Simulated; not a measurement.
# Band structure of CsCl

CsCl, cubic, space group Pm3̄m (No. 221); a = 4.123 Å. The bands below were calculated with the PBE functional (a plane-wave cutoff of 420 eV and 6 × 6 × 6 k-points). Dots are the computed points. Zero is the top of the valence band.

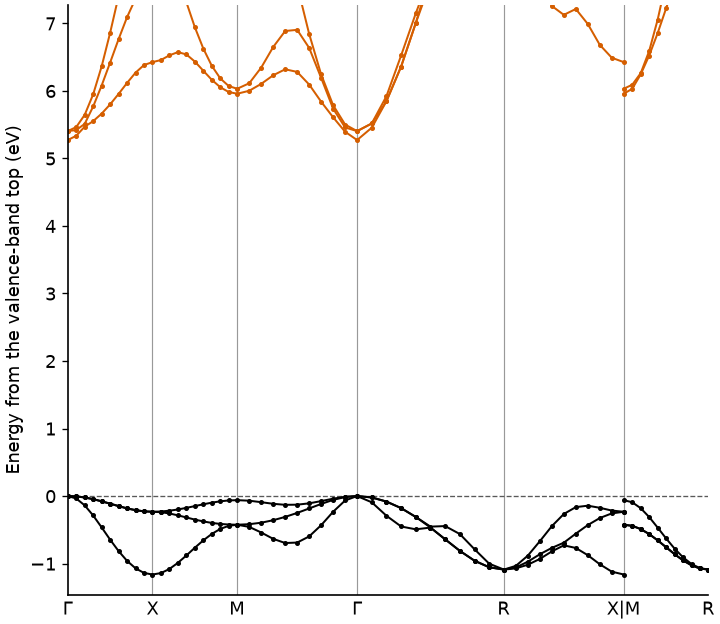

## Questions

1. Where on the path is the highest filled state?
2. Where does the lowest empty state lie?
3. Is the gap on this path direct, and how large is it?

## Answers

1. At Γ.
2. At Γ.
3. Direct, 5.27 eV.

Gaps from PBE tend to fall short of measured ones, often by a third or more. The run leaves out spin–orbit coupling, which splits some of these bands by up to a few tenths of an eV.

Cost of the run (SCF, optical response and bands, PBE, CsCl, 2 atoms, k-mesh 6×6×6, cutoff 420 eV, dense mesh 8×8×8): 4.4 s of wall time on 4 threads of Intel Xeon Platinum 8375C at 2.90GHz (Ice Lake), shared host.
